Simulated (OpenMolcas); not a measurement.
## V²⁺: multiconfigurational calculation

System: V²⁺, among 4 point charges of −1 e at 1.78 Å, square (D4h), whose field is part of the energies.
Method: state-averaged SS-CASPT2, IPEA shift 0.25, imaginary shift 0.1 hartree, closed shells 3s 3p correlated, active space 3 electrons in the shell 3d, basis ANO-RCC-VDZP, DKH2 scalar Hamiltonian, spin-orbit coupling by RASSI with atomic mean-field integrals (OpenMolcas).

Output (extracts):
```
--- CASPT2 ---
Orbital specifications:
      -----------------------

      Symmetry species                           1   2
                                                ag  au
      Frozen orbitals                            2   3
      Inactive orbitals                          1   3
      Active orbitals                            5   0
      Secondary orbitals                         7  13
      Deleted orbitals                           0   0
      Number of basis functions                 15  19
Type of calculation                        SS-CASPT2
      Fock operator                              state-specific
      IPEA shift                                 0.25
      Real shift                                 0.00
      Imaginary shift                            0.10
      The input orbitals will be transformed to quasi-canonical
Reference energy:        -949.8496787078
      E2 (Non-variational):      -0.2552208128
      Shift correction:          -0.0002256126
      E2 (Variational):          -0.2554464254
      Total energy:            -950.1051251332
      Residual norm:              0.0000000549
      Reference weight:           0.94394
      Contributions to the CASPT2 correlation energy
      Active & Virtual Only:         -0.0259231057
      One Inactive Excited:          -0.1032746650
      Two Inactive Excited:          -0.1260230421
Reference energy:        -949.8479360644
      E2 (Non-variational):      -0.2498539960
      Shift correction:          -0.0002925191
      E2 (Variational):          -0.2501465150
      Total energy:            -950.0980825794
      Residual norm:              0.0000006520
      Reference weight:           0.94416
      Contributions to the CASPT2 correlation energy
      Active & Virtual Only:         -0.0236678374
      One Inactive Excited:          -0.1025446242
      Two Inactive Excited:          -0.1236415344
::    CASPT2 Root  1     Total energy:   -950.10512513
::    CASPT2 Root  2     Total energy:   -950.09808258
::    CASPT2 Root  3     Total energy:   -950.09808257
::    CASPT2 Root  4     Total energy:   -950.07391468
::    CASPT2 Root  5     Total energy:   -950.06241111
::    CASPT2 Root  6     Total energy:   -950.06241112
::    CASPT2 Root  7     Total energy:   -950.04084146
::    CASPT2 Root  8     Total energy:   -950.01260182
::    CASPT2 Root  9     Total energy:   -949.96675969
::    CASPT2 Root 10     Total energy:   -949.96675970
--- CASPT2 ---
Orbital specifications:
      -----------------------

      Symmetry species                           1   2
                                                ag  au
      Frozen orbitals                            2   3
      Inactive orbitals                          1   3
      Active orbitals                            5   0
      Secondary orbitals                         7  13
      Deleted orbitals                           0   0
      Number of basis functions                 15  19
Type of calculation                        SS-CASPT2
      Fock operator                              state-specific
      IPEA shift                                 0.25
      Real shift                                 0.00
      Imaginary shift                            0.10
      The input orbitals will be transformed to quasi-canonical
Reference energy:        -949.7930284677
      E2 (Non-variational):      -0.2651200420
      Shift correction:          -0.0003568180
      E2 (Variational):          -0.2654768600
      Total energy:            -950.0585053277
      Residual norm:              0.0000004059
      Reference weight:           0.93398
      Contributions to the CASPT2 correlation energy
      Active & Virtual Only:         -0.0336840531
      One Inactive Excited:          -0.1083053678
      Two Inactive Excited:          -0.1231306211
Reference energy:        -949.7927652313
      E2 (Non-variational):      -0.2716520319
      Shift correction:          -0.0008645921
      E2 (Variational):          -0.2725166240
      Total energy:            -950.0652818553
      Residual norm:              0.0000001897
      Reference weight:           0.92396
      Contributions to the CASPT2 correlation energy
      Active & Virtual Only:         -0.0395314259
      One Inactive Excited:          -0.1058571202
      Two Inactive Excited:          -0.1262634858
::    CASPT2 Root  1     Total energy:   -950.05850533
::    CASPT2 Root  2     Total energy:   -950.06528186
::    CASPT2 Root  3     Total energy:   -950.06528183
::    CASPT2 Root  4     Total energy:   -950.05780559
::    CASPT2 Root  5     Total energy:   -950.04718566
::    CASPT2 Root  6     Total energy:   -950.04477113
::    CASPT2 Root  7     Total energy:   -950.04345743
::    CASPT2 Root  8     Total energy:   -950.03487306
::    CASPT2 Root  9     Total energy:   -950.03487304
::    CASPT2 Root 10     Total energy:   -950.04289499
::    CASPT2 Root 11     Total energy:   -950.04289500
::    CASPT2 Root 12     Total energy:   -950.03495883
::    CASPT2 Root 13     Total energy:   -950.03495880
::    CASPT2 Root 14     Total energy:   -950.03274369
::    CASPT2 Root 15     Total energy:   -950.00926181
::    CASPT2 Root 16     Total energy:   -950.01088360
::    CASPT2 Root 17     Total energy:   -950.01574865
::    CASPT2 Root 18     Total energy:   -949.99432231
::    CASPT2 Root 19     Total energy:   -949.99432235
::    CASPT2 Root 20     Total energy:   -949.98149491
::    CASPT2 Root 21     Total energy:   -949.99445899
::    CASPT2 Root 22     Total energy:   -949.99445894
::    CASPT2 Root 23     Total energy:   -949.97915826
::    CASPT2 Root 24     Total energy:   -949.98145436
::    CASPT2 Root 25     Total energy:   -949.95586588
::    CASPT2 Root 26     Total energy:   -949.95182807
::    CASPT2 Root 27     Total energy:   -949.94029822
::    CASPT2 Root 28     Total energy:   -949.94029821
::    CASPT2 Root 29     Total energy:   -949.94888586
::    CASPT2 Root 30     Total energy:   -949.93518130
```

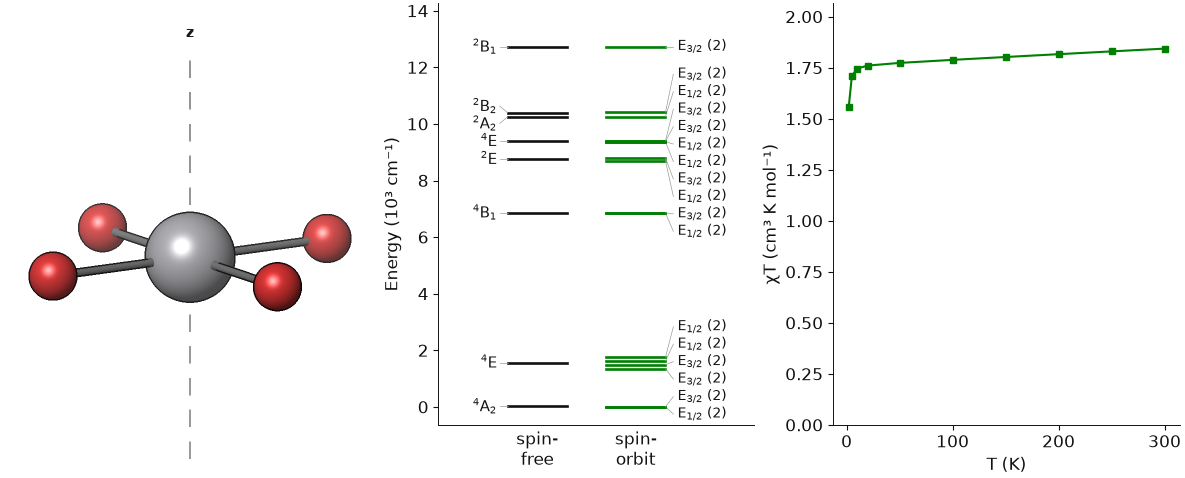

**Figure 1.** V²⁺ (3d³) among 4 point charges of −1 e at 1.78 Å, arranged as: square (D4h), with its levels and susceptibility. Labels give the representation in O, Td, D4 or D3 as the site allows (double group for half-integer spin) where it could be assigned and, in brackets, the degeneracy; spin-free states, where drawn, share the zero of the spin-orbit levels. Powder susceptibility by Van Vleck's formula. The ground level is E₁/₂, a Kramers doublet, 100 % from states of spin multiplicity 4. Its principal g values are 2.00, 3.82 and 3.82, easy-plane. The next level lies at 2.9 cm⁻¹ (E₃/₂). The lowest spin-free state is ⁴A₂; of the same spin there follow at 1,550 cm⁻¹ (⁴E), 6,850 cm⁻¹ (⁴B₁) and 9,370 cm⁻¹ (⁴E) above it. χT is 1.56 cm³ K mol⁻¹ at 2 K and 1.84 at 300 K, an effective moment of 3.84 μB.

Input:
```
&GATEWAY
Coord
1

V 0.0 0.0 0.0
Basis=ANO-RCC-VDZP
Group=XYZ
NoMove
AngMom=0.0 0.0 0.0
AMFI
XField
2 Angstrom 0
1.780000 0.000000 0.000000 -1.000000
0.000000 1.780000 0.000000 -1.000000
&SEWARD
&RASSCF
FileOrb=start.orb
Symmetry=1
Spin=4
nActEl=3 0 0
Inactive=3 6
Ras2=5 0
CIRoot=10 10 1
SDav=10
CIMx=300
Iter=120 100
PrWF=0.3
OrbListing=Nothing
MaxOrb=0
>>> COPY $Project.JobIph JOB001
&RASSCF
FileOrb=start.orb
Symmetry=1
Spin=2
nActEl=3 0 0
Inactive=3 6
Ras2=5 0
CIRoot=40 40 1
SDav=40
CIMx=300
Iter=120 100
PrWF=0.3
OrbListing=Nothing
MaxOrb=0
>>> COPY $Project.JobIph JOB002
&RASSI
NrOfJobIphs=2 10 40
1 2 3 4 5 6 7 8 9 10
1 2 3 4 5 6 7 8 9 10 11 12 13 14 15 16 17 18 19 20 21 22 23 24 25 26 27
28 29 30 31 32 33 34 35 36 37 38 39 40
IphNames
JOB001
JOB002
EJob
SpinOrbit
DIPRint=1.0
SOCoupling=1000.0
Subsets=2
Property=9
'ANGMOM' 1 'ANGMOM' 2 'ANGMOM' 3 'MLTPL  1' 1 'MLTPL  1' 2 'MLTPL  1' 3
'AMFI' 1 'AMFI' 2 'AMFI' 3
SOProperty=3
'ANGMOM' 1 'ANGMOM' 2 'ANGMOM' 3
>>> COPY JOB001 $Project.JobIph
&CASPT2
Multistate=10 1 2 3 4 5 6 7 8 9 10
NoMult
Frozen=2 3
IPEA=0.25
Imaginary=0.1
MaxIter=60
WThr=0.0 0.3 0.05
PrWF=0.5
NoMix
>>> COPY JOB002 $Project.JobIph
&CASPT2
Multistate=40 1 2 3 4 5 6 7 8 9 10 11 12 13 14 15 16 17 18 19 20 21 22
23 24 25 26 27 28 29 30 31 32 33 34 35 36 37 38 39 40
NoMult
Frozen=2 3
IPEA=0.25
Imaginary=0.1
MaxIter=60
WThr=0.0 0.3 0.05
PrWF=0.5
NoMix
```

The file start.orb holds starting orbitals from an earlier step. A driver script formed the levels outside the program, from RASSI's spin-orbit matrix and the CASPT2 energies (for multi-state variants, the effective Hamiltonian), averaged over the components of each term or state. The log and the time are those of the CASPT2 step.

Run as:
```bash
OMP_NUM_THREADS=1 MOLCAS_MEM=1689 MOLCAS_PROJECT=a pymolcas a.inp > a.log  # once for each step of the input, in one work folder
```

Results in brief:

- outcome: converged
- energy of the lowest spin-free term: −950.10513 hartree
- energy of the lowest spin-orbit level: −950.10519 hartree
- CASPT2 correlation energy: −0.2554 hartree
- largest spread among components of a term: 0.0 cm⁻¹
- lowest reference weight: 0.914
- hardware: 1 CPU thread, shared host
- wall time: 4 s

Remarks:

Caveats: point charges lack covalency, field too small at true ligand charges.
